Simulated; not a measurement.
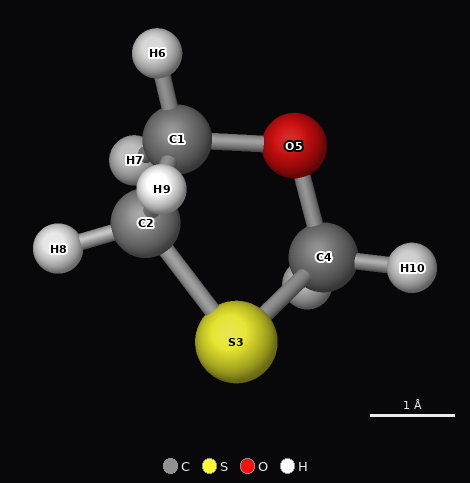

The input geometry (ball-and-stick view, seen at a tilt; atoms are numbered from 1 in the order of the input). Bond lengths as drawn: C–C 1.52 Å, C–H 1.09 to 1.10 Å, C–O 1.39 to 1.41 Å and C–S 1.81 to 1.84 Å.

# Single-point calculation of C3H6OS

- system: C3H6OS, SMILES C1CSCO1
- method: RKS BHLYP-D4/def2-TZVPP

The geometry comes from this level: PBE0-D4/def2-TZVP.

## Log
```
Functional definition: BHLYP
  name "BHLYP"
  cite "Becke, J. Chem. Phys. 98, 1372 (1993) doi:10.1063/1.464304"
  cite "Becke, Phys. Rev. A 38, 3098 (1988) doi:10.1103/PhysRevA.38.3098"
  cite "Lee, Yang & Parr, Phys. Rev. B 37, 785 (1988) doi:10.1103/PhysRevB.37.785"
  parameter a = 0.5
  exchange = (1 - a)*b88_x + a*exact_x
  correlation = lyp_c
1529 factors; their error is unknown
mean field evaluation 1: about -16086.0457 eV, gradient 4.3e1 eV
mean field evaluation 2: about -16085.9551 eV, gradient 4.4e1 eV
mean field evaluation 4: about -16090.0521 eV, gradient 2.1e0 eV
mean field evaluation 8: about -16090.0854 eV, gradient 6.4e-2 eV
mean field -16090.08538341 eV, -591.2997315887 hartree, gradient 6.2e-5 eV, S^2 0.000000; 0 other end points of the search recorded, 0 dependent functions left out
reference -16090.08555903 eV, -591.2997380427 hartree; 24, 24 occupied and 226, 226 virtual orbitals, 1529 factors
Total energy: -16090.36566937 eV, -591.3100319077 hartree
```

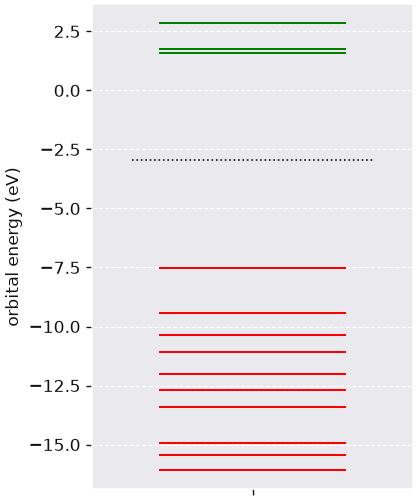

Orbital energies near the frontier; the dotted line parts filled from empty levels, and levels within 0.02 eV of each other stand side by side. Highest filled −7.54 eV, lowest empty 1.60 eV, 9.14 eV apart.

The run was set up as follows.

## The input
```yaml
crystal:
  periodic: [false, false, false]
  atoms:
    - {symbol: C, position_ang: [-0.568358, 0.752127, 0.310789]}
    - {symbol: C, position_ang: [-0.088165, -0.395721, 1.184981]}
    - {symbol: S, position_ang: [0.651537, -1.564611, 0.014165]}
    - {symbol: C, position_ang: [0.643156, -0.281956, -1.307532]}
    - {symbol: O, position_ang: [0.398395, 0.943854, -0.695212]}
    - {symbol: H, position_ang: [-0.653704, 1.689452, 0.862578]}
    - {symbol: H, position_ang: [-1.542663, 0.506212, -0.134176]}
    - {symbol: H, position_ang: [-0.912019, -0.871828, 1.717248]}
    - {symbol: H, position_ang: [0.663027, -0.062066, 1.901943]}
    - {symbol: H, position_ang: [1.613691, -0.239864, -1.800916]}
    - {symbol: H, position_ang: [-0.139499, -0.532698, -2.033268]}
basis:
  gaussian: {orbitals: def2-TZVPP}
hamiltonian: {xc: {name: BHLYP}, dispersion: d4}
output: {orbitals: {seedname: orbitals}}
```

Command:
```bash
dft run in.yaml --threads 4 --pin off --events-out ev --progress --plain --max-ram 10444MiB
```

## Results in brief

```tsv
quantity	value
outcome	converged
total energy	−16090.3657 eV
mean-field energy	−16090.0856 eV
dispersion energy	−0.2801 eV
SCF solution under orbital rotations	stable
HOMO	−7.54 eV
LUMO	1.60 eV
hardware	4 threads of Arm Neoverse V1, 23 GiB of memory available, shared host
wall time	3.5 s (CPU time 13 s)
peak memory	0.63 GiB
```
